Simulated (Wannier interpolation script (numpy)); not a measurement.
# Reading the Nernst effect of FeCo off its Hall curve

FeCo in the cubic space group Pm3̄m, with a = 2.857 Å. The run is a PBE calculation with spin–orbit coupling in Quantum ESPRESSO; Wannier functions (5 × 5 × 5 k-points) carry it to the 110 × 110 × 110 points of the sum, with Fermi occupations at 300 K. The Hall and Nernst conductivities are counted along the magnetisation, which lies along a body diagonal of the cube.

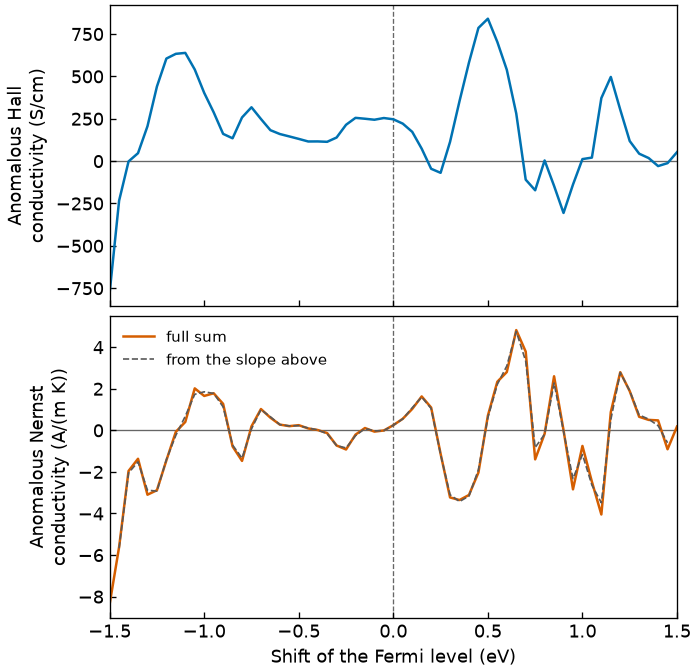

At the Fermi level the Hall conductivity is 246 S/cm and the Nernst conductivity 0.24 A/(m K). The dashed line is the Mott formula, α = −(π²/3)(k_B²T/e) dσ/dE, taken on the upper curve with its step of 0.05 eV. It gives 0.24 A/(m K) at zero shift, close to the full sum. The Nernst conductivity lies farthest from zero at −1.50 eV, with −8.36 A/(m K), the edge of the plot. Moving along the axis means filling or emptying the same bands, so it only hints at what an alloy would do. This is the intrinsic part alone; skew scattering and side jump are left out.

Wall times in the study that this comes from, which may hold more runs than are used here (PBE, spin-orbit, FeCo, 2 atoms, cutoff 1115.7 eV), on shared hosts:

| program | run | k-mesh | hardware | wall time |
| --- | --- | --- | --- | --- |
| Quantum ESPRESSO's pw.x | SCF | 7×7×7 | 4 MPI ranks of Arm Neoverse V1 | 37 s |
| Quantum ESPRESSO's pw.x | states at fixed density | 5×5×5 | 4 MPI ranks of Arm Neoverse V1 | 2.1 min |
| Wannier interpolation script | sums over meshes up to 110×110×110 | 5×5×5 | 4 threads of Arm Neoverse V1 | 3.6 min |

Each time is that of one step. Some steps read the files of earlier runs, which need not all be listed here.
